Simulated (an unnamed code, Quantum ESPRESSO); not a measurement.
# K2Te (Fm-3m): third-order response

Which lines does K2Te (Fm-3m) show in Raman and infrared spectra?

Calculated with Quantum ESPRESSO 8.0 development, patched; DFT LDA, scalar-relativistic, plane waves, PseudoDojo norm-conserving pseudopotentials.

The database entry behind the starting cell differs from later determinations by our own check (0.1 to 0.3 % short, probably kX units), so it need not match the best structure at ambient conditions.

## 1. Set-up

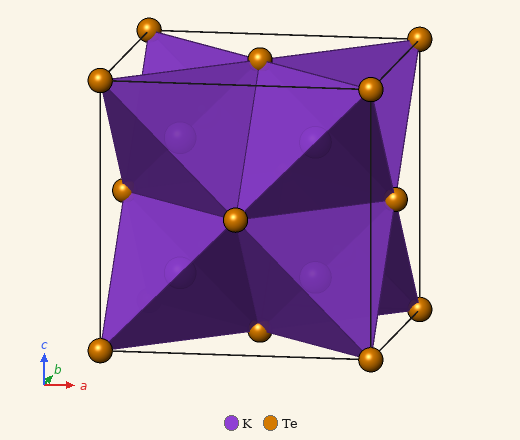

Start, viewed slightly off an axis; potassium purple, tellurium orange. This picture shows the conventional cell, with its axes. Some periodic images of atoms are drawn too.

## 2. A first look

Before anything dear is run, a loose run with smearing shows whether this is a metal and how far the cell is from rest.

probe.in reads:

```
&control
   calculation = 'scf'
   prefix = 'x'
   outdir = './tmp'
   pseudo_dir = './pseudo'
   tprnfor = .true.
   tstress = .true.
   verbosity = 'high'
/
&system
   ibrav = 2
   celldm(1) = 15.40504737
   nat = 3
   ntyp = 2
   ecutwfc = 82.0
   occupations = 'smearing'
   smearing = 'gaussian'
   degauss = 0.01
/
&electrons
   conv_thr = 1.0d-07
   mixing_beta = 0.7
   electron_maxstep = 100
/
ATOMIC_SPECIES
 K      39.0983  K.upf
 Te    127.6000  Te.upf
ATOMIC_POSITIONS crystal
 K      0.750000000   0.750000000   0.750000000
 K      0.250000000   0.250000000   0.250000000
 Te     0.000000000   0.000000000   0.000000000
K_POINTS automatic
 4 4 4 0 0 0
```

Launch:

```console
$ OMP_NUM_THREADS=1 mpirun -n 4 pw.x -nk 4 -in probe.in > probe.out
```

The program printed:

```text
[banners, grids, parts of the stress and lines that vanish by symmetry left out]
Program PWSCF v.8.0dev
     bravais-lattice index     =            2
     lattice parameter (alat)  =      15.4050  a.u.
[...]
kinetic-energy cutoff     =      82.0000  Ry
     charge density cutoff     =     328.0000  Ry
     scf convergence threshold =      1.0E-07
[...]
Exchange-correlation= SLA-PW-NOGX-NOGC
                           (   1   4   0   0   0   0   0)
[...]
48 Sym. Ops., with inversion, found
[...]
(     0          1          0      )
                  (     0          0          1      )
[...]
(  0.0000000  1.0000000  0.0000000 )
                  (  0.0000000  0.0000000  1.0000000 )
[...]
(     1          0         -1      )
                  (     0          0         -1      )
[...]
( -1.0000000  0.0000000  0.0000000 )
                  (  0.0000000  1.0000000  0.0000000 )
[...]
number of k points=     8  Gaussian smearing, width (Ry)=  0.0100
[...]
c_bands: 1 eigenvalues not converged on the other pools
[...]
End of self-consistent calculation
[...]
the Fermi energy is     3.3945 ev
!    total energy              =    -329.17324600 Ry
[...]
convergence has been achieved in   8 iterations
[...]
atom    1 type  1   force =    -0.00000000   -0.00000000    0.00000000
     atom    2 type  1   force =     0.00000000    0.00000000   -0.00000000
     atom    3 type  2   force =     0.00000000    0.00000000    0.00000000
[...]
Total force =     0.000000     Total SCF correction =     0.000000
[...]
total   stress  (Ry/bohr**3)                   (kbar)     P=      -11.87
[...]
XML data file, charge density, pseudopotentials, collected wavefunctions

   JOB DONE.
```

Run time: 9.3 s. Hardware: 4 MPI ranks of Arm Neoverse V1, shared host.

Numbers from this step:

* volume per atom: 45.15 Å³
* pressure: -1.187 GPa
* gap on the k-mesh: 1.961 eV

A gap of 2.0 eV opens on this mesh, so the crystal is taken as an insulator; the start stands at -1.2 GPa.

## 3. Relaxation

The relaxation runs at a cutoff a fifth above that of the response, since stress converges more slowly with the basis than frequencies do. Forces and stress are brought to rest with tight thresholds.

relax.in reads:

```
&control
   calculation = 'vc-relax'
   prefix = 'x'
   outdir = './tmp'
   pseudo_dir = './pseudo'
   tprnfor = .true.
   tstress = .true.
   forc_conv_thr = 2.0d-05
   etot_conv_thr = 1.0d-07
   nstep = 40
/
&system
   ibrav = 2
   celldm(1) = 15.40504737
   nat = 3
   ntyp = 2
   ecutwfc = 98
   occupations = 'fixed'
   nbnd = 19
/
&electrons
   conv_thr = 1.0d-11
   mixing_beta = 0.7
   electron_maxstep = 100
/
&ions
/
&cell
   press_conv_thr = 0.2
/
ATOMIC_SPECIES
 K      39.0983  K.upf
 Te    127.6000  Te.upf
ATOMIC_POSITIONS crystal
 K      0.750000000   0.750000000   0.750000000
 K      0.250000000   0.250000000   0.250000000
 Te     0.000000000   0.000000000   0.000000000
K_POINTS automatic
 6 6 6 0 0 0
```

Launch:

```console
$ OMP_NUM_THREADS=1 mpirun -n 4 pw.x -nk 4 -in relax.in > relax.out
```

The program printed:

```text
[banners, grids, parts of the stress and lines that vanish by symmetry left out]
[banner, memory and clock lines left out]
Program PWSCF v.8.0dev

[...]
kinetic-energy cutoff     =      98.0000  Ry
     charge density cutoff     =     392.0000  Ry
     scf convergence threshold =      1.0E-11
[...]
energy convergence thresh.=      1.0E-07
     force convergence thresh. =      2.0E-05
     press convergence thresh. =      2.0E-01
     Exchange-correlation= SLA-PW-NOGX-NOGC
                           (   1   4   0   0   0   0   0)
[...]
48 Sym. Ops., with inversion, found
[...]
number of k points=    16
[...]
c_bands: 1 eigenvalues not converged on the other pools
[...]
End of self-consistent calculation
[...]
highest occupied, lowest unoccupied level (ev):     2.4062    4.3683
!    total energy              =    -329.17338578 Ry
[...]
convergence has been achieved in  11 iterations
[...]
atom    1 type  1   force =     0.00000000    0.00000000   -0.00000000
     atom    2 type  1   force =     0.00000000    0.00000000    0.00000000
     atom    3 type  2   force =    -0.00000000    0.00000000   -0.00000000
     Total force =     0.000000     Total SCF correction =     0.000000
[...]
total   stress  (Ry/bohr**3)                   (kbar)     P=      -11.87
[...]
number of bfgs steps    =   0
[...]
CELL_PARAMETERS (alat= 15.40504737)
[...]
ATOMIC_POSITIONS (crystal)
K                0.7500000000        0.7500000000        0.7500000000
K                0.2500000000        0.2500000000        0.2500000000
Te              -0.0000000000       -0.0000000000        0.0000000000
[...]
New effective cutoffs (rho, wfc):  393.52   98.38
[...]
End of self-consistent calculation
[...]
highest occupied, lowest unoccupied level (ev):     2.4435    4.4191
!    total energy              =    -329.17381812 Ry
[...]
convergence has been achieved in   7 iterations
[...]
atom    1 type  1   force =     0.00000000    0.00000000   -0.00000000
     atom    2 type  1   force =    -0.00000000   -0.00000000    0.00000000
     atom    3 type  2   force =     0.00000000    0.00000000   -0.00000000
     Total force =     0.000000     Total SCF correction =     0.000000
[...]
total   stress  (Ry/bohr**3)                   (kbar)     P=      -11.18
[...]
number of bfgs steps    =   1
[...]
WARNING: bfgs curvature condition failed, Theta= 0.853
[...]
CELL_PARAMETERS (alat= 15.40504737)
[...]
ATOMIC_POSITIONS (crystal)
K                0.7500000000        0.7500000000        0.7500000000
[...]
New effective cutoffs (rho, wfc):  395.91   98.98
[...]
End of self-consistent calculation
[...]
highest occupied, lowest unoccupied level (ev):     2.5003    4.4963
!    total energy              =    -329.17441416 Ry
[...]
convergence has been achieved in   8 iterations
[...]
atom    1 type  1   force =     0.00000000    0.00000000   -0.00000000
     atom    2 type  1   force =    -0.00000000   -0.00000000    0.00000000
     atom    3 type  2   force =     0.00000000    0.00000000    0.00000000
     Total force =     0.000000     Total SCF correction =     0.000000
[...]
total   stress  (Ry/bohr**3)                   (kbar)     P=      -10.10
[...]
number of bfgs steps    =   2
[...]
atom    2 type  1   force =     0.00000000    0.00000000    0.00000000
[...]
Total force =     0.000000     Total SCF correction =     0.000000
[...]
total   stress  (Ry/bohr**3)                   (kbar)     P=       -5.58
[...]
number of bfgs steps    =   4
[...]
CELL_PARAMETERS (alat= 15.40504737)
[...]
ATOMIC_POSITIONS (crystal)
[...]
New effective cutoffs (rho, wfc):  413.64  103.41
[...]
highest occupied, lowest unoccupied level (ev):     2.9401    5.0776
!    total energy              =    -329.17664517 Ry
[...]
convergence has been achieved in  11 iterations
[...]
Total force =     0.000000     Total SCF correction =     0.000000
[...]
total   stress  (Ry/bohr**3)                   (kbar)     P=       -0.78
[...]
number of bfgs steps    =   5
[...]
CELL_PARAMETERS (alat= 15.40504737)
[...]
ATOMIC_POSITIONS (crystal)
[...]
New effective cutoffs (rho, wfc):  415.01  103.75
[...]
highest occupied, lowest unoccupied level (ev):     2.9751    5.1235
!    total energy              =    -329.17665557 Ry
[...]
convergence has been achieved in   8 iterations
[...]
atom    2 type  1   force =     0.00000000    0.00000000    0.00000000
     atom    3 type  2   force =     0.00000000    0.00000000    0.00000000
     Total force =     0.000000     Total SCF correction =     0.000000
[...]
total   stress  (Ry/bohr**3)                   (kbar)     P=        0.05
[...]
number of bfgs steps    =   6
[...]
CELL_PARAMETERS (alat= 15.40504737)
[...]
ATOMIC_POSITIONS (crystal)
[...]
New effective cutoffs (rho, wfc):  414.93  103.73
[...]
End of self-consistent calculation
[...]
highest occupied, lowest unoccupied level (ev):     2.9729    5.1206
!    total energy              =    -329.17665561 Ry
[...]
convergence has been achieved in   6 iterations
[...]
atom    1 type  1   force =     0.00000000    0.00000000   -0.00000000
     atom    2 type  1   force =     0.00000000    0.00000000   -0.00000000
     atom    3 type  2   force =    -0.00000000    0.00000000    0.00000000
     Total force =     0.000000     Total SCF correction =     0.000000
[...]
total   stress  (Ry/bohr**3)                   (kbar)     P=       -0.00
[...]
bfgs converged in   8 scf cycles and   7 bfgs steps
[...]
End of BFGS Geometry Optimization
     Final enthalpy           =    -329.1766556133 Ry
     File ./tmp/x.bfgs deleted, as requested
[...]
CELL_PARAMETERS (alat= 15.40504737)
[...]
ATOMIC_POSITIONS (crystal)
[...]
K                0.2500000000        0.2500000000        0.2500000000
Te               0.0000000000        0.0000000000       -0.0000000000
[...]
Final scf calculation at the relaxed structure.
[...]
kinetic-energy cutoff     =      98.0000  Ry
     charge density cutoff     =     392.0000  Ry
     scf convergence threshold =      1.0E-13
[...]
press convergence thresh. =      2.0E-01
     Exchange-correlation= SLA-PW-NOGX-NOGC
                           (   1   4   0   0   0   0   0)
[...]
48 Sym. Ops., with inversion, found
[...]
number of k points=    16
[...]
c_bands: 1 eigenvalues not converged on the other pools
[...]
End of self-consistent calculation
[...]
highest occupied, lowest unoccupied level (ev):     2.9730    5.1206
!    total energy              =    -329.17662243 Ry
[...]
convergence has been achieved in  13 iterations
[...]
atom    1 type  1   force =    -0.00000000    0.00000000    0.00000000
     atom    2 type  1   force =     0.00000000   -0.00000000   -0.00000000
     atom    3 type  2   force =     0.00000000    0.00000000   -0.00000000
     Total force =     0.000000     Total SCF correction =     0.000000
[...]
total   stress  (Ry/bohr**3)                   (kbar)     P=        0.02
[...]
XML data file, charge density, pseudopotentials, collected wavefunctions
```

The job ended after 4.4 min (4 MPI ranks; 17 min of CPU time).

Step by step:

```csv
step,energy less that of the first step (eV),largest force (eV/Å),pressure (GPa),volume (Å³)
1,0.0000,0.0000,-1.19,135.44
2,-0.0059,0.0000,-1.12,134.62
3,-0.0140,0.0000,-1.01,133.40
4,-0.0245,0.0000,-0.84,131.58
5,-0.0363,0.0000,-0.56,128.89
6,-0.0443,0.0000,-0.08,124.92
7,-0.0445,0.0000,0.01,124.29
8,-0.0445,0.0000,0.00,124.33
9,-0.0440,0.0000,0.00,124.33
```

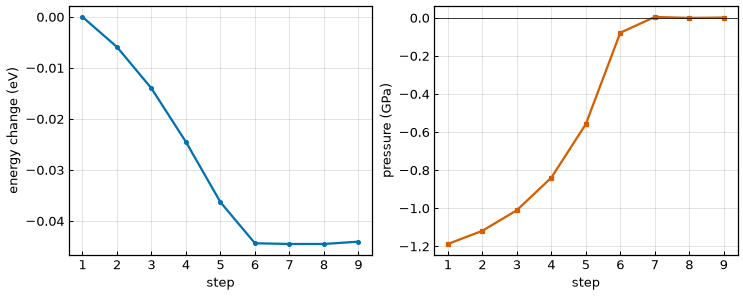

Energy and pressure along the relaxation.

```csv
"conventional cell, symmetrised",before,after,change
a (Å),8.152,7.923,-2.8 %
b (Å),8.152,7.923,-2.8 %
c (Å),8.152,7.923,-2.8 %
volume (Å³/atom),45.15,41.44,-8.2 %
```

The relaxed structure:

```cif
data_structure
_symmetry_space_group_name_H-M 'P 1'
_symmetry_Int_Tables_number 1
_cell_length_a 5.6023
_cell_length_b 5.6023
_cell_length_c 5.6023
_cell_angle_alpha 60.000
_cell_angle_beta 60.000
_cell_angle_gamma 60.000
_cell_volume 124.33
loop_
_atom_site_label
_atom_site_type_symbol
_atom_site_fract_x
_atom_site_fract_y
_atom_site_fract_z
_atom_site_occupancy
K1 K 0.75000 0.75000 0.75000 1
K2 K 0.25000 0.25000 0.25000 1
Te3 Te 0.00000 0.00000 0.00000 1
```

The last row of the table of steps is pw.x's closing run on a basis chosen anew for the final cell, so its energy can jump.

Read from the output:

```yaml
volume_per_atom: 41.44 Å³
pressure: 0.002 GPa
gap_on_the_k_mesh: 2.148 eV
```

The volume changes by -8.2 % from the cell with which this run began.

## 4. Self-consistent run for the response

Perturbation theory inherits every error of the wavefunctions, so the threshold is set near the limit of the arithmetic. With a gap, occupations are fixed, which also allows the response to an electric field.

scf.in reads:

```
&control
   calculation = 'scf'
   prefix = 'x'
   outdir = './tmp'
   pseudo_dir = './pseudo'
   tprnfor = .true.
   tstress = .true.
/
&system
   ibrav = 2
   celldm(1) = 14.97204603
   nat = 3
   ntyp = 2
   ecutwfc = 82.0
   occupations = 'fixed'
   nbnd = 19
/
&electrons
   conv_thr = 1.0d-12
   mixing_beta = 0.7
   electron_maxstep = 100
/
ATOMIC_SPECIES
 K      39.0983  K.upf
 Te    127.6000  Te.upf
ATOMIC_POSITIONS crystal
 K      0.750000000   0.750000000   0.750000000
 K      0.250000000   0.250000000   0.250000000
 Te     0.000000000   0.000000000   0.000000000
K_POINTS automatic
 6 6 6 0 0 0
```

Launch:

```console
$ OMP_NUM_THREADS=1 mpirun -n 4 pw.x -nk 4 -in scf.in > scf.out
```

The program printed:

```text
[banners, grids, parts of the stress and lines that vanish by symmetry left out]
[banner, memory and clock lines left out]
Program PWSCF v.8.0dev

[...]
kinetic-energy cutoff     =      82.0000  Ry
     charge density cutoff     =     328.0000  Ry
     scf convergence threshold =      1.0E-12
[...]
Exchange-correlation= SLA-PW-NOGX-NOGC
                           (   1   4   0   0   0   0   0)
[...]
48 Sym. Ops., with inversion, found
[...]
number of k points=    16
[...]
c_bands: 1 eigenvalues not converged on the other pools
[...]
End of self-consistent calculation
[...]
highest occupied, lowest unoccupied level (ev):     2.9731    5.1207
!    total energy              =    -329.17655295 Ry
[...]
convergence has been achieved in  16 iterations
[...]
atom    1 type  1   force =     0.00000000   -0.00000000    0.00000000
     atom    2 type  1   force =    -0.00000000    0.00000000   -0.00000000
     atom    3 type  2   force =     0.00000000    0.00000000   -0.00000000
     Total force =     0.000000     Total SCF correction =     0.000000
[...]
total   stress  (Ry/bohr**3)                   (kbar)     P=        0.01
[...]
XML data file, charge density, pseudopotentials, collected wavefunctions
```

The job ended after 23 s (4 MPI ranks).

Read from the output:

- pressure: 0.001 GPa

The cell stands at 0.001 GPa, close enough for phonons.

(Continued in part 2 of 3.)

[Host names and launcher messages were left out of these logs when they were recorded.]

[Logs are printed without paths, hosts, clocks, repeated set-up lines and the standing remarks that a program may print on its own settings, such as how far it seeks lower states.]

[Hosts, paths, dates, database ids (printed as entryN), source tags and the programs' standing remarks are cut or masked in the printed files.]
